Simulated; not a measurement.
# Zn: response to strain

Zn is deformed so: zz strain of +3 %. What stress and forces result, by LAPW, PAW and all-electron datasets made for the crystal?

Method: DFT PBE, scalar-relativistic.

## (1) Starting point

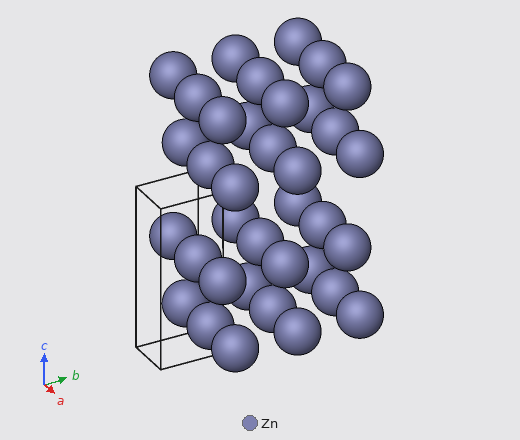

Start, viewed slightly off an axis; zinc blue. 3×3×2 cells are drawn.

Structure file:

```xyz
2
Lattice="2.6648 0.0000 0.0000 -1.3324 2.3078 0.0000 0.0000 0.0000 4.9467" Properties=species:S:1:pos:R:3 pbc="T T T"
Zn    0.0000    1.5385    1.2367
Zn    1.3324    0.7693    3.7100
```

Atoms are numbered in the order of the input: Zn1, Zn2.

## (2) After the deformation

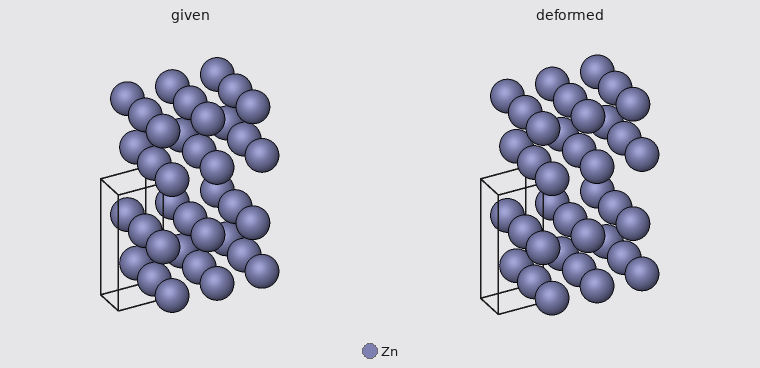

Given and deformed, at one scale.

Space group P6_3/mmc before, P6_3/mmc after.

## (3) All-electron LAPW

Input file input.yaml:

```yaml
crystal:
  lattice:
    - [2.6647980532, 0.0, 0.0]
    - [-1.3323990266, 2.30778281, 0.0]
    - [0.0, 0.0, 5.095101]
  atoms:
    - { symbol: Zn, position: [0.3333333333, 0.6666666667, 0.25] }
    - { symbol: Zn, position: [0.6666666667, 0.3333333333, 0.75] }
kpoints:
  mp_grid: { grid: [18, 18, 8] }
  band_path:
    path:
      - [0.0, 0.0, 0.0]
      - [0.5, 0.0, 0.0]
      - [0.3333333333, 0.3333333333, 0.0]
      - [0.0, 0.0, 0.0]
      - [0.0, 0.0, 0.5]
      - [0.5, 0.0, 0.5]
      - [0.3333333333, 0.3333333333, 0.5]
      - [0.0, 0.0, 0.5]
      - [0.5, 0.0, 0.5]
    npoints: 5
scf:
  occupations: { method: fermi_dirac, width: 0.03 }
hamiltonian:
  xc: pbe
  pseudopotentials: { kind: all_electron, lapw: { basis_error: 0.00025 } }
output:
  forces: true
  stress: true
  eigenvalues: true
```

On the command line:

```
dft run input.yaml --threads 1 --pin off --max-ram 3072MiB --backend cpu --events-out ev --progress --plain --runs-dir out
```

What it wrote, cut to the lines that bear on the results:

```text
LAPW: plane waves up to 8.986 Å⁻¹, error target 2.5e-4 eV per atom; small_component_spin mean_spin; Zn in spheres of 1.332 Å, 20 of its electrons in bands, Dirac shells []
[...]
Pseudopotentials: kind: all_electron
Pseudopotential: Zn, LAPW, valence charge 20, Koelling and Harmon's equation, gaussian nucleus
Functional definition: PBE
[...]
Crystal: 2 atoms, lattice volume = 31.334 Å³
Basis set: ecut = 307.6541453300193 eV, 387 PW (Γ), exchange–correlation at level 2
Bands: 24, of which v1, the nominal top of the filled ones, is band 20 counted from 1 (19 counted from 0)
Symmetry: 24 space group operations
Space group: P63/mmc (ITA 194), of the structure as read, at distance tolerance 3.2e-5 Å
k-points: 185 of 2592
[...]
SCF iter   1: F=—  HF=-97746.250933 eV  |F-HF|=—  |Δ(HF+E_count)|=         —  Δρ=1.93e-2  dr2=7.27e-2  ethr=1.81e-4  ⟨swp⟩=3.0  Hψ=29576  notcnv=0
[...]
SCF iter   8: F=-97746.043384 eV  HF=-97746.043384 eV  |F-HF|=9.95e-9  |Δ(HF+E_count)|=   1.44e-8  Δρ=5.72e-6  dr2=1.20e-8  ethr=5.34e-10  ⟨swp⟩=2.0  Hψ=12772  notcnv=0
[...]
NSCF: frozen V_eff on 41 k-points
SCF converged after 8 iterations
Free energy (F): -97746.043384 eV
[...]
E sigma→0 (E₀):  -97746.042788 eV
Entropy (-TS):   -0.001191 eV (-0.596 meV/atom)
Fermi energy:    13.413659 eV
[...]
--- Forces (eV/Å), atoms counted from 1 ---
  atom   1  Zn    -0.00000000    -0.00000000     0.00000000
  atom   2  Zn    -0.00000000     0.00000000    -0.00000000
[...]
--- Stress (GPa, compression-positive) ---
       -2.414570       0.000000       0.000000
        0.000000      -2.414570       0.000000
        0.000000       0.000000      -0.688932
  P = ⅓ Tr σ = -1.8394 GPa (-18.394 kbar)
--- Band table (eV; the first three rows and the last of 185) ---
  k-point 0: bands = ["-113.1531", "-113.1525", "-67.3161", "-67.3070", "-67.2916", "-67.2916", "-67.2907", "-67.2907", "3.1754", "4.8371", "5.5153", "5.7637", "5.7637", "5.8044", "5.8044", "6.1588", "6.1588", "6.3290", "6.3290", "9.7486", "9.9781", "25.6964", "29.3760", "30.9286"]
[...]
```

It took 48 s on 1 thread of Arm Neoverse V1, shared host; peak memory 0.61 GiB.

This run gives: pressure -1.84 GPa; no gap.

## (4) Frozen-core PAW

Input file input.yaml:

```yaml
crystal:
  lattice:
    - [2.6647980532, 0.0, 0.0]
    - [-1.3323990266, 2.30778281, 0.0]
    - [0.0, 0.0, 5.095101]
  atoms:
    - { symbol: Zn, position: [0.3333333333, 0.6666666667, 0.25] }
    - { symbol: Zn, position: [0.6666666667, 0.3333333333, 0.75] }
kpoints:
  mp_grid: { grid: [18, 18, 8] }
scf:
  occupations: { method: fermi_dirac, width: 0.03 }
hamiltonian:
  xc: pbe
  pseudopotentials: { kind: paw }
output:
  forces: true
  stress: true
  eigenvalues: true
  efg: { contact_densities: true }
```

On the command line:

```
dft run input.yaml --threads 1 --pin off --max-ram 3072MiB --backend cpu --events-out ev --progress --plain --runs-dir out
```

What it wrote, cut to the lines that bear on the results:

```text
[...]
Pseudopotentials: kind: paw
Pseudopotential: Zn, paw, valence charge 12, recommended cutoff 420 eV (normal)
[... 1 set-up line as earlier in the session ...]
[...]
Crystal: 2 atoms, lattice volume = 31.334 Å³
Basis set: ecut = 420 eV, 647 PW (Γ), exchange–correlation on 36×36×72 points (8 copies of the dense FFT grid, shifted against one another)
Bands: 16, of which v1, the nominal top of the filled ones, is band 12 counted from 1 (11 counted from 0)
[... 2 set-up lines as earlier in the session ...]
k-points: 185 of 2592
[...]
SCF iter   1: F=—  HF=-6638.060502 eV  |F-HF|=—  |Δ(HF+E_count)|=         —  Δρ=1.32e-3  dr2=4.32e-4  ethr=1.77e-3  ⟨swp⟩=5.2  Hψ=14802  notcnv=0
[...]
--- Forces (eV/Å), atoms counted from 1 ---
  atom   1  Zn     0.00000000    -0.00000000     0.00000000
  atom   2  Zn    -0.00000000     0.00000000    -0.00000000
[...]
--- Stress (GPa, compression-positive) ---
       -2.432680       0.000000       0.000000
        0.000000      -2.432680       0.000000
        0.000000       0.000000      -0.664295
  P = ⅓ Tr σ = -1.8432 GPa (-18.432 kbar)
--- PAW observables at the nuclei: V_zz in 10²¹ V/m², potentials from the cell's mean, atoms counted from 1 ---
  atom   1  Zn V_zz =    +4.109806   η = 0.0000   by run symmetry: allowed
            electrostatic potential = -3945.843026 V   contact ρ = 166617.783153 e/Å³
  atom   2  Zn V_zz =    +4.109806   η = 0.0000   by run symmetry: allowed
            electrostatic potential = -3945.843026 V   contact ρ = 166617.783153 e/Å³
--- Band table (eV; the first three rows and the last of 185) ---
  k-point 0: bands = ["0.4247", "2.0795", "2.7548", "3.0035", "3.0035", "3.0442", "3.0442", "3.3978", "3.3978", "3.5678", "3.5678", "6.9961", "7.2258", "22.9383", "26.6248", "28.1725"]
[...]
```

Wall time 5.8 s (1 thread of Arm Neoverse V1, shared host); peak memory 0.37 GiB.

This run gives: pressure -1.84 GPa; no gap; Vzz Zn1 4.11 (η = 0.00) (10²¹ V/m²).

## (5) All-electron PAW on datasets made for the crystal

Changes to input.yaml since step 4:

```diff
@@ -14,3 +14,3 @@
   xc: pbe
-  pseudopotentials: { kind: paw }
+  pseudopotentials: { kind: all_electron, datasets: crystal }
 output:
```

On the command line:

```
dft run input.yaml --threads 1 --pin off --max-ram 3072MiB --backend cpu --events-out ev --progress --plain --runs-dir out
```

What it wrote, cut to the lines that bear on the results:

```text
[...]
[... 1 set-up line as earlier in the session ...]
Pseudopotential: Zn, paw, valence charge 12, recommended cutoff 260 eV (normal), Koelling and Harmon's equation, gaussian nucleus
[... 1 set-up line as earlier in the session ...]
[...]
Crystal: 2 atoms, lattice volume = 31.334 Å³
Basis set: ecut = 260 eV, 325 PW (Γ), exchange–correlation on 30×30×54 points (8 copies of the dense FFT grid, shifted against one another)
Bands: 16, of which v1, the nominal top of the filled ones, is band 12 counted from 1 (11 counted from 0)
[... 2 set-up lines as earlier in the session ...]
k-points: 185 of 2592
[...]
SCF iter   1: F=—  HF=-97746.175237 eV  |F-HF|=—  |Δ(HF+E_count)|=         —  Δρ=4.06e-2  dr2=5.28e-1  ethr=2.39e-3  ⟨swp⟩=3.0  Hψ=15828  notcnv=1
[...]
--- Forces (eV/Å), atoms counted from 1 ---
  atom   1  Zn     0.00000000    -0.00000000     0.00000000
  atom   2  Zn     0.00000000     0.00000000    -0.00000000
[...]
--- Stress (GPa, compression-positive) ---
       -2.411017       0.000000       0.000000
       -0.000000      -2.411017       0.000000
        0.000000       0.000000      -0.689048
  P = ⅓ Tr σ = -1.8370 GPa (-18.370 kbar)
--- PAW observables at the nuclei: V_zz in 10²¹ V/m², potentials from the cell's mean, atoms counted from 1 ---
  atom   1  Zn V_zz =    +4.142266   η = 0.0000   by run symmetry: allowed
            electrostatic potential = -3945.894378 V   contact ρ = 166689.172531 e/Å³
  atom   2  Zn V_zz =    +4.142266   η = 0.0000   by run symmetry: allowed
            electrostatic potential = -3945.894378 V   contact ρ = 166689.172531 e/Å³
--- Band table (eV; the first three rows and the last of 185) ---
  k-point 0: bands = ["3.1754", "4.8372", "5.5155", "5.7638", "5.7638", "5.8046", "5.8046", "6.1589", "6.1589", "6.3292", "6.3292", "9.7486", "9.9781", "25.6964", "29.3762"]
[...]
```

Wall time 17 s (1 thread of Arm Neoverse V1, shared host); peak memory 0.52 GiB.

In short: pressure -1.84 GPa; no gap; Vzz Zn1 4.14 (η = 0.00) (10²¹ V/m²).

## (6) Stress and forces compared

Stress (GPa, compression positive):

```csv
method,xx,yy,zz,yz,xz,xy
LAPW,-2.41,-2.41,-0.69,0.00,0.00,0.00
PAW,-2.43,-2.43,-0.66,0.00,0.00,0.00
crystal datasets,-2.41,-2.41,-0.69,0.00,0.00,0.00
```

| method | pressure (GPa) | Vzz Zn1 (10²¹ V/m²) | SCF cycles, all passes |
| --- | --- | --- | --- |
| LAPW | -1.84 | – | 8 |
| PAW | -1.84 | 4.11 | 6 |
| crystal datasets | -1.84 | 4.14 | 8 |

## (7) Summary of results

| quantity | value |
| --- | --- |
| pressure | LAPW -1.84, PAW -1.84, crystal datasets -1.84 GPa |
| largest shear or deviatoric stress (LAPW) | 1.15 GPa |

The largest part of the stress beyond the pressure is 1.15 GPa in size, in the zz component; the atoms are carried along and not relaxed. No run of the undeformed cell stands beside it, so the pressure holds what the given cell had before the change. PAW: stress within 0.02 GPa of LAPW. Crystal datasets: stress within 0.01 GPa of LAPW.
